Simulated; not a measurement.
# ZnCl₂: absorption of a single sheet

A sheet of ZnCl₂, a = 3.605 Å in the plane. Its cell was built from a single layer of CdCl₂, with all Cd replaced by Zn. The run used PBE, from independent transitions between the bands, on a mesh of 15 × 15 × 1 k-points, with Gaussian lines of 0.25 eV full width. The curve is for a free sheet in a vacuum, with light falling on it at a right angle.

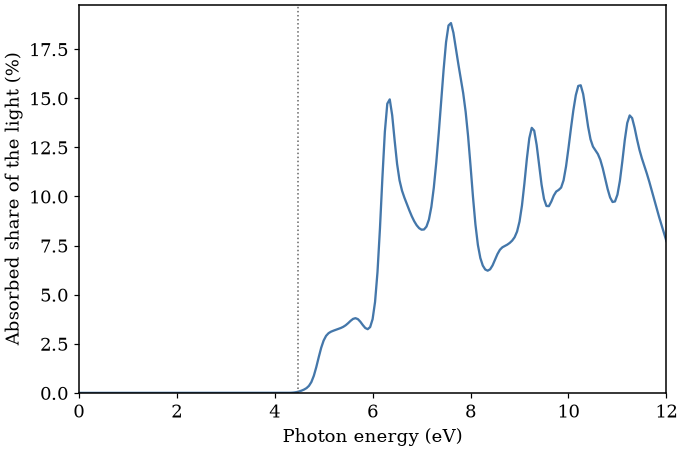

The dotted line marks the smallest vertical gap on the mesh, 4.48 eV. In the range drawn absorption is strongest at 7.6 eV, where the sheet takes up 18.8 % of the light. The first maximum lies at 5.6 eV with 3.8 %. At 5 eV it absorbs 2.7 %.

The attraction between electron and hole, which binds excitons especially strongly in sheets, is left out. Local fields are left out too. PBE as a rule gives too small a gap, which the missing attraction, strong in sheets, offsets in part. Whether the sheet is stable in this form isn't tested.

Values given without a source come from calculations.

Measured cost: 13 s on 4 threads of Intel Xeon Platinum 8488C (Sapphire Rapids), shared host (SCF and optical response, PBE, ZnCl2, 3 atoms, k-mesh 9×9×1, cutoff 420 eV, dense mesh 15×15×1).
